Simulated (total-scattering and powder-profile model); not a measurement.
# A simulated diffractometer scan of LiFePO₄F

LiFePO₄F (space group P1̄, No. 2), a = 5.212 Å, b = 5.366 Å, c = 7.397 Å, α = 106.8°, β = 108.8° and γ = 97.9° (computed by DFT). The scan is simulated, not measured: kinematic lines for Cu Kα₁ and Kα₂ radiation, an instrument's peak width, crystallites of 200 nm and a microstrain of 0.1 %, a background and counting noise; each point is the mean of four steps.

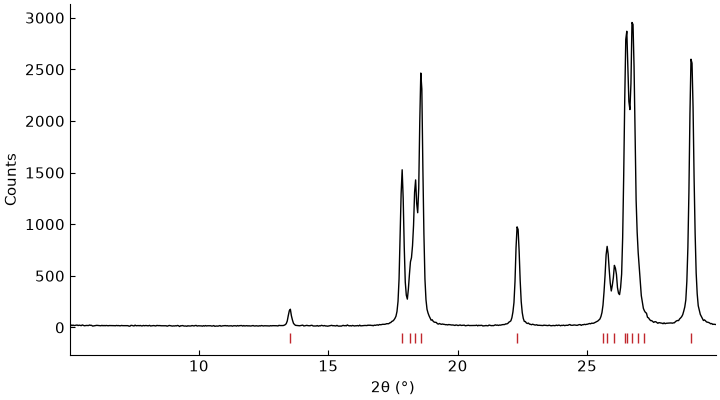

The ticks mark the lines that reach 0.4 % of the strongest. Of the 13 that reach 3 % of the strongest, ten form maxima of their own and three merge with neighbours. The highest peak, at 26.76°, is (012̄) with d = 3.330 Å. Kα₂ sets a second peak of half the height beside each line, 0.07° higher for (110) at 29.0°, where a line is 0.17° wide, so that the two merge.
